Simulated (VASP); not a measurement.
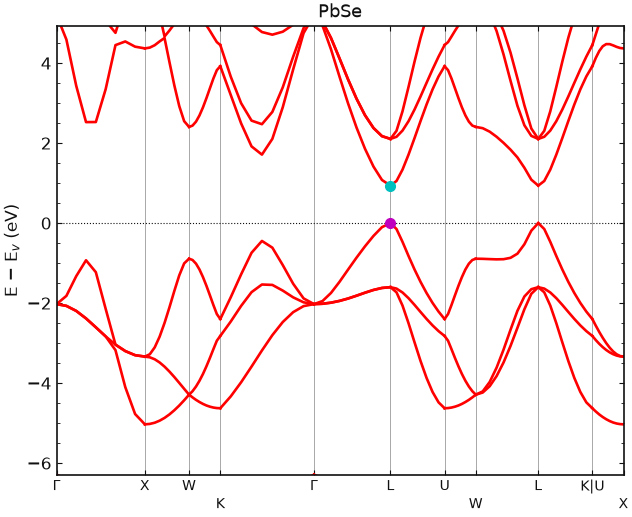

Write a caption that states what the plot shows.

Band structure of rocksalt PbSe, space group Fm-3m, 2 atoms in the primitive cell (cubic a = 6.121 Å). VASP 6.6.1; LAK, VASP PAW PBE potentials, release 64 (Pb_d, Se), no spin polarisation, no spin-orbit coupling, 8×8×8 k mesh, 520 eV cutoff. Energies are counted from the top of the valence band.

A semiconductor. The gap along this path is 0.94 eV and direct: both edges lie at L. The top valence level at L is a single band, not degenerate (spin aside). The direct gaps are 3.29 eV at W, 7.71 eV at X and 0.94 eV at L.

The PAW data sets were made with another functional. Spin-orbit coupling is left out, which matters for Pb and Se. The cell is at 6 GPa in this functional.

Timing: the LAK band structure behind this (2 atoms in its input) took 2.2 min of wall time on one MPI rank of Intel Xeon Platinum 8559C (Emerald Rapids). Launch command: `mpirun -np 1 vasp_std > vasp.out`. The host was shared with other jobs, which can slow a run.
